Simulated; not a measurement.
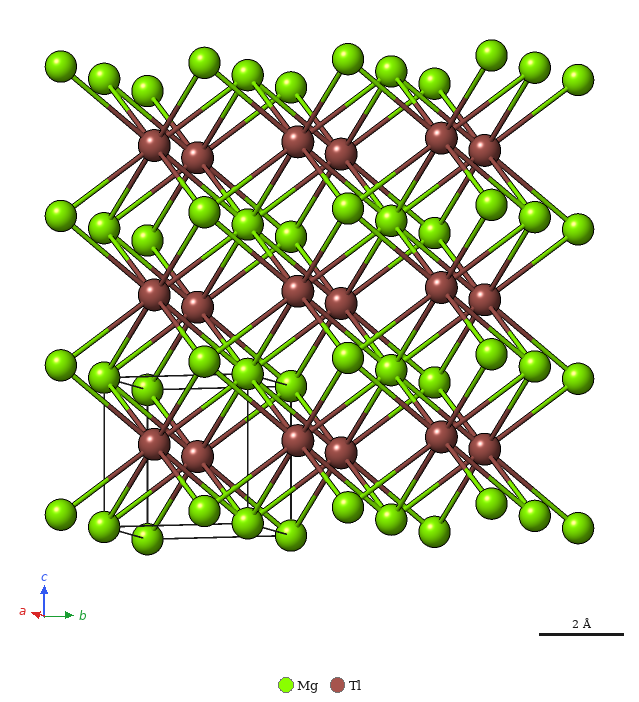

**Figure 1.** The structure as given in the input (ball-and-stick view of the cell of the calculation, repeated 2 × 3 × 3, seen at an oblique angle). Near neighbours in the crystal (not all of them lie inside the picture): Mg has 8 Tl at 3.10 Å; Tl has 8 Mg at 3.10 Å.

Elastic-constant calculation of MgTl (part 1 of 2)

The run: elastic-constant calculation of MgTl (Pm-3m, 2 atoms in the cell). Method and program: DFT, r2SCAN, all-electron LAPW, scalar-relativistic; elastic constants from stresses of strained cells, no spin polarisation.

The structure derives from an entry of the Crystallography Open Database. It belongs to a series of runs on one base structure; here: at 2 GPa.

The input
```yaml
crystal:
  lattice:
    - [3.57723983063, 0.0, 0.0]
    - [0.0, 3.57723983063, 0.0]
    - [0.0, 0.0, 3.57723983063]
  atoms:
    - { symbol: Mg, position: [0.0, 0.0, 0.0] }
    - { symbol: Tl, position: [0.5, 0.5, 0.5] }
kpoints:
  mp_grid: { grid: [14, 14, 14] }
scf:
  occupations: { method: fermi_dirac, width: 0.1 }
hamiltonian:
  xc: r2scan
  pseudopotentials: { kind: all_electron, lapw: { basis_error: 0.001 } }
elastic:
  mode: relaxed_ion
  stencil: four_point
  amplitude: 0.005
```

Run on 1 thread of Intel Xeon (Sapphire Rapids), 64 GiB of memory available, shared host.

Launched with:
```bash
dft run input.yaml --threads 1 --pin off --max-ram 2560MiB --backend cpu --events-out ev --progress --plain --runs-dir out
```

What the program printed
```
LAPW: plane waves up to 6.800 Å⁻¹, error target 1.0e-3 eV per atom; small_component_spin mean_spin; Mg in spheres of 1.337 Å, 10 of its electrons in bands, Dirac shells []; Tl in spheres of 1.668 Å, 35 of its electrons in bands, Dirac shells [] (how accurate: hamiltonian.pseudopotentials.lapw.basis_error, Limitations)
Engine: dft, x86_64-unknown-linux-gnu
Pseudopotentials: kind: all_electron
Pseudopotential: Mg, LAPW, valence charge 10, lapw/all_electron/scalar/gaussian/Mg, Koelling and Harmon's equation, gaussian nucleus
Pseudopotential: Tl, LAPW, valence charge 35, lapw/all_electron/scalar/gaussian/Tl, Koelling and Harmon's equation, gaussian nucleus
Functional definition: r2SCAN
  parameter k0 = 0.174
  parameter k1 = 0.065
  parameter a1 = 4.9479
  exchange = r2scan_x(k0 = k0, k1 = k1, a1 = a1)
  correlation = r2scan_c
Crystal: 2 atoms, lattice volume = 45.777 Å³
Basis set: ecut = 176.16430262085052 eV, 251 PW (Γ), exchange–correlation at level 3
Bands: 27, of which v1, the nominal top of the filled ones, is band 23 counted from 1 (22 counted from 0)
Symmetry: 48 space group operations
Space group: Pm-3m (ITA 221), of the structure as read, at distance tolerance 3.6e-5 Å
k-points: 120 of 2744
Non-local potential: Mg, projectors of the file, none
Non-local potential: Tl, projectors of the file, none
Initial density: superposition of atomic densities (chi_scale 0.1, normalization cell, long waves kept (reshape's long-wave potential 0.00 eV rms))
Initial wavefunctions: plane waves of lowest kinetic energy (no species holds an atomic orbital)
Functional: x = r2scan, c = r2scan; τ floored in thin density (d = 2e-4 eV/Å³)
iter 1 solved again at ethr=2.96e-4 eV; its pass at ethr=1.00e-1 eV (dr2=1.33e-1 eV) is discarded
SCF iter   1: F=—  HF=-556295.554456 eV  |F-HF|=—  |Δ(HF+E_count)|=         —  Δρ=1.23e-2  dr2=1.33e-1  dr2_τ=7.08e-1  ethr=2.96e-4  ⟨swp⟩=2.9  Hψ=20954  notcnv=0
preconditioner: auto → Kerker (q_TF=auto, 2.721 Å⁻¹)  [metal: Δε(μ)=0.020 eV  Ē_g=14.550 eV  σ=0.100 eV  W_gap=0.05  n_scr=18 (ndim 8)  ℏωp=21.3 eV  f_vac=0.000  D(μ)=0.63/eV (n_scr^D=0)]
SCF iter   2: F=—  HF=-556295.597188 eV  |F-HF|=—  |Δ(HF+E_count)|=   4.27e-2  Δρ=1.04e-2  dr2=1.15e-1  dr2_τ=5.89e-5  ethr=2.96e-4  ⟨swp⟩=2.0  Hψ=9537  notcnv=0
SCF iter   3: F=—  HF=-556295.610735 eV  |F-HF|=—  |Δ(HF+E_count)|=   1.35e-2  Δρ=7.05e-3  dr2=5.60e-2  dr2_τ=1.26e-1  ethr=2.55e-4  ⟨swp⟩=2.0  Hψ=9542  notcnv=0
SCF iter   4: F=—  HF=-556295.610524 eV  |F-HF|=—  |Δ(HF+E_count)|=   2.11e-4  Δρ=3.51e-3  dr2=1.54e-2  dr2_τ=4.32e-2  ethr=1.24e-4  ⟨swp⟩=2.0  Hψ=9152  notcnv=0
SCF iter   5: F=—  HF=-556295.610569 eV  |F-HF|=—  |Δ(HF+E_count)|=         —  Δρ=1.16e-3  dr2=1.70e-3  dr2_τ=7.30e-2  ethr=3.42e-5  ⟨swp⟩=2.0  Hψ=9623  notcnv=0
the basis was enlarged: its passes take 102.0 KiB over the memory plan, 1 of 1 planned eigensolver slots
iter 6 solved again at ethr=2.55e-7 eV; its pass at ethr=3.77e-6 eV (dr2=1.15e-4 eV) is discarded
SCF iter   6: F=—  HF=-556295.609132 eV  |F-HF|=—  |Δ(HF+E_count)|=   1.44e-3  Δρ=4.30e-4  dr2=1.15e-4  dr2_τ=3.34e-5  ethr=2.55e-7  ⟨swp⟩=2.0  Hψ=16244  notcnv=0
SCF iter   7: F=—  HF=-556295.609177 eV  |F-HF|=—  |Δ(HF+E_count)|=   4.52e-5  Δρ=1.71e-4  dr2=1.99e-5  dr2_τ=4.19e-6  ethr=2.55e-7  ⟨swp⟩=2.1  Hψ=9546  notcnv=0
SCF iter   8: F=—  HF=-556295.609178 eV  |F-HF|=—  |Δ(HF+E_count)|=   6.26e-7  Δρ=4.68e-5  dr2=9.78e-7  dr2_τ=2.88e-8  ethr=4.43e-8  ⟨swp⟩=3.0  Hψ=9869  notcnv=0
SCF iter   9: F=—  HF=-556295.609179 eV  |F-HF|=—  |Δ(HF+E_count)|=   7.79e-7  Δρ=6.87e-6  dr2=2.17e-8  dr2_τ=8.55e-8  ethr=2.17e-9  ⟨swp⟩=3.0  Hψ=9867  notcnv=0
SCF iter  10: F=—  HF=-556295.609179 eV  |F-HF|=—  |Δ(HF+E_count)|=   1.19e-8  Δρ=2.98e-6  dr2=2.82e-9  dr2_τ=5.38e-9  ethr=4.82e-11  ⟨swp⟩=3.0  Hψ=9867  notcnv=0
SCF iter  11: F=—  HF=-556295.609179 eV  |F-HF|=—  |Δ(HF+E_count)|=   3.61e-9  Δρ=1.21e-6  dr2=4.64e-10  dr2_τ=5.84e-10  ethr=6.27e-12  ⟨swp⟩=3.0  Hψ=9867  notcnv=0
SCF iter  12: F=—  HF=-556295.609179 eV  |F-HF|=—  |Δ(HF+E_count)|=   1.28e-9  Δρ=3.82e-7  dr2=4.84e-11  dr2_τ=1.73e-11  ethr=2.20e-12 (applied; sched 1.03e-12)  ⟨swp⟩=3.0  Hψ=9867  notcnv=0
SCF iter  13: F=—  HF=-556295.609179 eV  |F-HF|=—  |Δ(HF+E_count)|=  1.16e-10  Δρ=6.17e-8  dr2=1.26e-12  dr2_τ=1.12e-11  ethr=2.10e-12 (applied; sched 1.00e-12)  ⟨swp⟩=2.0  Hψ=9524  notcnv=0
SCF iter  14: F=—  HF=-556295.609179 eV  |F-HF|=—  |Δ(HF+E_count)|=  2.33e-10  Δρ=1.23e-8  dr2=2.77e-14  dr2_τ=5.13e-12  ethr=2.10e-12 (applied; sched 1.00e-12)  ⟨swp⟩=2.0  Hψ=9523  notcnv=0
SCF iter  15: F=-556295.609179 eV  HF=-556295.609179 eV  |F-HF|=1.16e-10  |Δ(HF+E_count)|=    0.00e0  Δρ=8.74e-9  dr2=8.02e-15  dr2_τ=8.04e-14  ethr=2.10e-12 (applied; sched 1.00e-12)  ⟨swp⟩=2.0  Hψ=9523  notcnv=0
SCF 1 converged in 15 iterations: F = -556295.609179 eV  dr2 = 8.02e-15
Initial density: handed on by an earlier stage of this run
Initial wavefunctions: those handed on with the density
iter 1 solved again at ethr=1.00e-12 eV; its pass at ethr=1.00e-1 eV (dr2=4.30e-11 eV) is discarded
SCF iter   1: F=—  HF=-556295.609183 eV  |F-HF|=—  |Δ(HF+E_count)|=         —  Δρ=7.41e-7  dr2=1.33e-10  dr2_τ=5.46e-12  ethr=2.46e-12 (applied; sched 1.00e-12)  ⟨swp⟩=5.2  Hψ=17411  notcnv=0
preconditioner: auto → Kerker (q_TF=auto, 2.721 Å⁻¹)  [metal: Δε(μ)=0.013 eV  Ē_g=14.634 eV  σ=0.100 eV  W_gap=0.03  n_scr=18 (ndim 8)  ℏωp=21.3 eV  f_vac=0.000  D(μ)=0.62/eV (n_scr^D=0)]
SCF iter   2: F=—  HF=-556295.609179 eV  |F-HF|=—  |Δ(HF+E_count)|=   4.45e-6  Δρ=2.42e-7  dr2=5.61e-12  dr2_τ=1.51e-12  ethr=2.66e-12 (applied; sched 1.00e-12)  ⟨swp⟩=4.1  Hψ=11323  notcnv=0
SCF iter   3: F=—  HF=-556295.609179 eV  |F-HF|=—  |Δ(HF+E_count)|=  1.16e-10  Δρ=1.71e-7  dr2=3.34e-12  dr2_τ=8.46e-13  ethr=2.12e-12 (applied; sched 1.00e-12)  ⟨swp⟩=2.1  Hψ=9552  notcnv=0
SCF iter   4: F=—  HF=-556295.609179 eV  |F-HF|=—  |Δ(HF+E_count)|=   1.28e-9  Δρ=1.06e-7  dr2=2.04e-12  dr2_τ=1.30e-12  ethr=2.10e-12 (applied; sched 1.00e-12)  ⟨swp⟩=2.1  Hψ=9534  notcnv=0
SCF iter   5: F=—  HF=-556295.609179 eV  |F-HF|=—  |Δ(HF+E_count)|=  3.49e-10  Δρ=8.05e-8  dr2=1.57e-12  dr2_τ=2.61e-13  ethr=2.10e-12 (applied; sched 1.00e-12)  ⟨swp⟩=2.0  Hψ=9523  notcnv=0
SCF iter   6: F=—  HF=-556295.609179 eV  |F-HF|=—  |Δ(HF+E_count)|=  2.33e-10  Δρ=7.09e-8  dr2=1.23e-12  dr2_τ=5.18e-14  ethr=2.10e-12 (applied; sched 1.00e-12)  ⟨swp⟩=2.0  Hψ=9523  notcnv=0
SCF iter   7: F=—  HF=-556295.609179 eV  |F-HF|=—  |Δ(HF+E_count)|=  3.49e-10  Δρ=6.20e-8  dr2=9.35e-13  dr2_τ=3.33e-14  ethr=2.10e-12 (applied; sched 1.00e-12)  ⟨swp⟩=2.0  Hψ=9523  notcnv=0
SCF iter   8: F=—  HF=-556295.609179 eV  |F-HF|=—  |Δ(HF+E_count)|=    0.00e0  Δρ=5.60e-8  dr2=7.67e-13  dr2_τ=2.73e-14  ethr=2.10e-12 (applied; sched 1.00e-12)  ⟨swp⟩=2.0  Hψ=9523  notcnv=0
SCF iter   9: F=—  HF=-556295.609179 eV  |F-HF|=—  |Δ(HF+E_count)|=  4.66e-10  Δρ=4.55e-8  dr2=5.09e-13  dr2_τ=1.79e-14  ethr=2.10e-12 (applied; sched 1.00e-12)  ⟨swp⟩=2.0  Hψ=9523  notcnv=0
SCF iter  10: F=-556295.609179 eV  HF=-556295.609179 eV  |F-HF|=1.16e-10  |Δ(HF+E_count)|=  3.49e-10  Δρ=5.56e-10  dr2=1.40e-16  dr2_τ=3.32e-17  ethr=2.10e-12 (applied; sched 1.00e-12)  ⟨swp⟩=2.0  Hψ=9523  notcnv=0
SCF 2 converged in 10 iterations: F = -556295.609179 eV  dr2 = 1.40e-16
Crystal: 2 atoms, lattice volume = 45.319 Å³
Basis set: ecut = 177.3486060103735 eV, 251 PW (Γ), exchange–correlation at level 3
Symmetry: 16 space group operations
k-points: 288 of 2744
Initial wavefunctions: plane waves of lowest kinetic energy (no species holds an atomic orbital; no wavefunctions were taken with the density)
iter 1 solved again at ethr=6.36e-8 eV; its pass at ethr=1.00e-1 eV (dr2=2.86e-5 eV) is discarded
SCF iter   1: F=—  HF=-556295.602440 eV  |F-HF|=—  |Δ(HF+E_count)|=         —  Δρ=1.86e-4  dr2=2.70e-5  dr2_τ=1.17e-5  ethr=6.36e-8  ⟨swp⟩=5.4  Hψ=66521  notcnv=0
preconditioner: auto → Kerker (q_TF=auto, 2.725 Å⁻¹)  [metal: Δε(μ)=0.007 eV  Ē_g=14.680 eV  σ=0.100 eV  W_gap=0.02  n_scr=18 (ndim 8)  ℏωp=21.4 eV  f_vac=0.000  D(μ)=0.61/eV (n_scr^D=0)]
SCF iter   2: F=—  HF=-556295.602437 eV  |F-HF|=—  |Δ(HF+E_count)|=   2.67e-6  Δρ=1.16e-4  dr2=9.93e-6  dr2_τ=3.44e-5  ethr=6.00e-8  ⟨swp⟩=2.1  Hψ=22887  notcnv=0
SCF iter   3: F=—  HF=-556295.602443 eV  |F-HF|=—  |Δ(HF+E_count)|=   5.63e-6  Δρ=7.90e-5  dr2=4.88e-6  dr2_τ=4.58e-6  ethr=2.21e-8  ⟨swp⟩=2.0  Hψ=22861  notcnv=0
SCF iter   4: F=—  HF=-556295.602444 eV  |F-HF|=—  |Δ(HF+E_count)|=   1.39e-6  Δρ=4.05e-5  dr2=1.34e-6  dr2_τ=2.65e-6  ethr=1.08e-8  ⟨swp⟩=2.8  Hψ=23162  notcnv=0
SCF iter   5: F=—  HF=-556295.602444 eV  |F-HF|=—  |Δ(HF+E_count)|=   2.32e-7  Δρ=1.25e-5  dr2=1.41e-7  dr2_τ=6.63e-7  ethr=2.97e-9  ⟨swp⟩=3.0  Hψ=23597  notcnv=0
SCF iter   6: F=—  HF=-556295.602444 eV  |F-HF|=—  |Δ(HF+E_count)|=   6.31e-8  Δρ=5.28e-6  dr2=1.74e-8  dr2_τ=2.09e-9  ethr=3.13e-10  ⟨swp⟩=2.8  Hψ=23247  notcnv=0
SCF iter   7: F=—  HF=-556295.602444 eV  |F-HF|=—  |Δ(HF+E_count)|=   3.18e-8  Δρ=1.87e-6  dr2=2.19e-9  dr2_τ=5.00e-10  ethr=3.86e-11  ⟨swp⟩=3.0  Hψ=23679  notcnv=0
iter 8 solved again at ethr=1.00e-12 eV; its pass at ethr=4.87e-12 eV (dr2=2.01e-10 eV) is discarded
SCF iter   8: F=—  HF=-556295.602444 eV  |F-HF|=—  |Δ(HF+E_count)|=   3.61e-9  Δρ=4.99e-7  dr2=2.01e-10  dr2_τ=1.52e-9  ethr=1.47e-12 (applied; sched 1.00e-12)  ⟨swp⟩=2.0  Hψ=39865  notcnv=0
SCF iter   9: F=—  HF=-556295.602444 eV  |F-HF|=—  |Δ(HF+E_count)|=   2.56e-9  Δρ=2.75e-7  dr2=6.08e-11  dr2_τ=1.34e-11  ethr=2.09e-12 (applied; sched 1.00e-12)  ⟨swp⟩=2.0  Hψ=22857  notcnv=0
SCF iter  10: F=—  HF=-556295.602444 eV  |F-HF|=—  |Δ(HF+E_count)|=   1.16e-9  Δρ=1.46e-7  dr2=1.73e-11  dr2_τ=3.94e-14  ethr=2.09e-12 (applied; sched 1.00e-12)  ⟨swp⟩=2.0  Hψ=22857  notcnv=0
SCF iter  11: F=—  HF=-556295.602444 eV  |F-HF|=—  |Δ(HF+E_count)|=  2.33e-10  Δρ=3.32e-8  dr2=6.93e-13  dr2_τ=1.36e-13  ethr=2.09e-12 (applied; sched 1.00e-12)  ⟨swp⟩=2.0  Hψ=22857  notcnv=0
SCF iter  12: F=—  HF=-556295.602444 eV  |F-HF|=—  |Δ(HF+E_count)|=  1.16e-10  Δρ=1.32e-8  dr2=1.05e-13  dr2_τ=9.39e-13  ethr=2.09e-12 (applied; sched 1.00e-12)  ⟨swp⟩=2.0  Hψ=22857  notcnv=0
SCF iter  13: F=—  HF=-556295.602444 eV  |F-HF|=—  |Δ(HF+E_count)|=  2.33e-10  Δρ=8.10e-9  dr2=9.41e-15  dr2_τ=4.83e-13  ethr=2.09e-12 (applied; sched 1.00e-12)  ⟨swp⟩=2.0  Hψ=22857  notcnv=0
SCF iter  14: F=-556295.602444 eV  HF=-556295.602444 eV  |F-HF|=1.05e-9  |Δ(HF+E_count)|=  4.66e-10  Δρ=7.64e-9  dr2=3.22e-15  dr2_τ=4.34e-14  ethr=2.09e-12 (applied; sched 1.00e-12)  ⟨swp⟩=2.0  Hψ=22857  notcnv=0
SCF 3 converged in 14 iterations: F = -556295.602444 eV  dr2 = 3.22e-15
Crystal: 2 atoms, lattice volume = 45.548 Å³
Basis set: ecut = 176.7539746137594 eV, 251 PW (Γ), exchange–correlation at level 3
iter 1 solved again at ethr=1.69e-8 eV; its pass at ethr=1.00e-1 eV (dr2=7.58e-6 eV) is discarded
SCF iter   1: F=—  HF=-556295.606072 eV  |F-HF|=—  |Δ(HF+E_count)|=         —  Δρ=9.13e-5  dr2=6.45e-6  dr2_τ=2.84e-6  ethr=1.69e-8  ⟨swp⟩=6.0  Hψ=69069  notcnv=0
preconditioner: auto → Kerker (q_TF=auto, 2.723 Å⁻¹)  [metal: Δε(μ)=0.006 eV  Ē_g=14.655 eV  σ=0.100 eV  W_gap=0.02  n_scr=18 (ndim 8)  ℏωp=21.3 eV  f_vac=0.000  D(μ)=0.61/eV (n_scr^D=0)]
SCF iter   2: F=—  HF=-556295.606068 eV  |F-HF|=—  |Δ(HF+E_count)|=   3.82e-6  Δρ=5.68e-5  dr2=2.34e-6  dr2_τ=8.46e-6  ethr=1.43e-8  ⟨swp⟩=2.9  Hψ=23304  notcnv=0
SCF iter   3: F=—  HF=-556295.606069 eV  |F-HF|=—  |Δ(HF+E_count)|=   1.39e-6  Δρ=3.86e-5  dr2=1.15e-6  dr2_τ=1.07e-6  ethr=5.20e-9  ⟨swp⟩=2.0  Hψ=22869  notcnv=0
SCF iter   4: F=—  HF=-556295.606070 eV  |F-HF|=—  |Δ(HF+E_count)|=   3.43e-7  Δρ=1.98e-5  dr2=3.14e-7  dr2_τ=6.17e-7  ethr=2.54e-9  ⟨swp⟩=2.9  Hψ=23270  notcnv=0
SCF iter   5: F=—  HF=-556295.606070 eV  |F-HF|=—  |Δ(HF+E_count)|=   5.94e-8  Δρ=6.15e-6  dr2=3.37e-8  dr2_τ=1.53e-7  ethr=6.98e-10  ⟨swp⟩=3.0  Hψ=23621  notcnv=0
SCF iter   6: F=—  HF=-556295.606070 eV  |F-HF|=—  |Δ(HF+E_count)|=   2.01e-8  Δρ=2.58e-6  dr2=4.20e-9  dr2_τ=5.24e-10  ethr=7.50e-11  ⟨swp⟩=2.9  Hψ=23341  notcnv=0
SCF iter   7: F=—  HF=-556295.606070 eV  |F-HF|=—  |Δ(HF+E_count)|=   1.04e-8  Δρ=9.24e-7  dr2=5.34e-10  dr2_τ=1.31e-10  ethr=9.33e-12  ⟨swp⟩=3.0  Hψ=23683  notcnv=0
iter 8 solved again at ethr=1.00e-12 eV; its pass at ethr=1.19e-12 eV (dr2=4.91e-11 eV) is discarded
SCF iter   8: F=—  HF=-556295.606070 eV  |F-HF|=—  |Δ(HF+E_count)|=   1.51e-9  Δρ=2.45e-7  dr2=4.90e-11  dr2_τ=3.72e-10  ethr=1.47e-12 (applied; sched 1.00e-12)  ⟨swp⟩=2.0  Hψ=39768  notcnv=0
SCF iter   9: F=—  HF=-556295.606070 eV  |F-HF|=—  |Δ(HF+E_count)|=   1.16e-9  Δρ=1.34e-7  dr2=1.46e-11  dr2_τ=2.92e-12  ethr=2.09e-12 (applied; sched 1.00e-12)  ⟨swp⟩=2.0  Hψ=22862  notcnv=0
SCF iter  10: F=—  HF=-556295.606070 eV  |F-HF|=—  |Δ(HF+E_count)|=  5.82e-10  Δρ=7.20e-8  dr2=4.19e-12  dr2_τ=2.59e-14  ethr=2.09e-12 (applied; sched 1.00e-12)  ⟨swp⟩=2.0  Hψ=22862  notcnv=0
SCF iter  11: F=—  HF=-556295.606070 eV  |F-HF|=—  |Δ(HF+E_count)|=  1.16e-10  Δρ=1.68e-8  dr2=1.70e-13  dr2_τ=1.40e-14  ethr=2.09e-12 (applied; sched 1.00e-12)  ⟨swp⟩=2.0  Hψ=22862  notcnv=0
SCF iter  12: F=—  HF=-556295.606070 eV  |F-HF|=—  |Δ(HF+E_count)|=  1.16e-10  Δρ=7.43e-9  dr2=2.65e-14  dr2_τ=1.48e-13  ethr=2.09e-12 (applied; sched 1.00e-12)  ⟨swp⟩=2.0  Hψ=22862  notcnv=0
SCF iter  13: F=-556295.606070 eV  HF=-556295.606070 eV  |F-HF|=3.49e-10  |Δ(HF+E_count)|=  2.33e-10  Δρ=5.20e-9  dr2=1.58e-15  dr2_τ=8.78e-14  ethr=2.09e-12 (applied; sched 1.00e-12)  ⟨swp⟩=2.0  Hψ=22862  notcnv=0
SCF 4 converged in 13 iterations: F = -556295.606070 eV  dr2 = 1.58e-15
Crystal: 2 atoms, lattice volume = 46.006 Å³
Basis set: ecut = 175.57952418047586 eV, 251 PW (Γ), exchange–correlation at level 3
iter 1 solved again at ethr=1.35e-8 eV; its pass at ethr=1.00e-1 eV (dr2=6.09e-6 eV) is discarded
SCF iter   1: F=—  HF=-556295.611800 eV  |F-HF|=—  |Δ(HF+E_count)|=         —  Δρ=8.79e-5  dr2=5.85e-6  dr2_τ=2.65e-6  ethr=1.35e-8  ⟨swp⟩=6.1  Hψ=69774  notcnv=0
preconditioner: auto → Kerker (q_TF=auto, 2.718 Å⁻¹)  [metal: Δε(μ)=0.011 eV  Ē_g=14.608 eV  σ=0.100 eV  W_gap=0.03  n_scr=18 (ndim 8)  ℏωp=21.2 eV  f_vac=0.000  D(μ)=0.62/eV (n_scr^D=0)]
SCF iter   2: F=—  HF=-556295.611797 eV  |F-HF|=—  |Δ(HF+E_count)|=   3.71e-6  Δρ=5.46e-5  dr2=2.09e-6  dr2_τ=8.06e-6  ethr=1.30e-8  ⟨swp⟩=2.3  Hψ=22985  notcnv=0
SCF iter   3: F=—  HF=-556295.611798 eV  |F-HF|=—  |Δ(HF+E_count)|=   1.57e-6  Δρ=3.71e-5  dr2=1.02e-6  dr2_τ=9.10e-7  ethr=4.65e-9  ⟨swp⟩=2.0  Hψ=22884  notcnv=0
SCF iter   4: F=—  HF=-556295.611799 eV  |F-HF|=—  |Δ(HF+E_count)|=   4.96e-7  Δρ=1.90e-5  dr2=2.78e-7  dr2_τ=5.75e-7  ethr=2.27e-9  ⟨swp⟩=3.0  Hψ=23369  notcnv=0
SCF iter   5: F=—  HF=-556295.611799 eV  |F-HF|=—  |Δ(HF+E_count)|=   8.02e-8  Δρ=5.98e-6  dr2=3.11e-8  dr2_τ=1.33e-7  ethr=6.19e-10  ⟨swp⟩=3.0  Hψ=23643  notcnv=0
SCF iter   6: F=—  HF=-556295.611799 eV  |F-HF|=—  |Δ(HF+E_count)|=   7.22e-9  Δρ=2.47e-6  dr2=3.92e-9  dr2_τ=4.77e-10  ethr=6.90e-11  ⟨swp⟩=3.0  Hψ=23537  notcnv=0
[... 33 lines left out ...]
```

Timing: the r2SCAN elastic-constant run behind this (2 atoms in its input) took 11 min of wall time on one thread of Intel Xeon Platinum 8488C (Sapphire Rapids). The machine was shared, and the program was a development build.
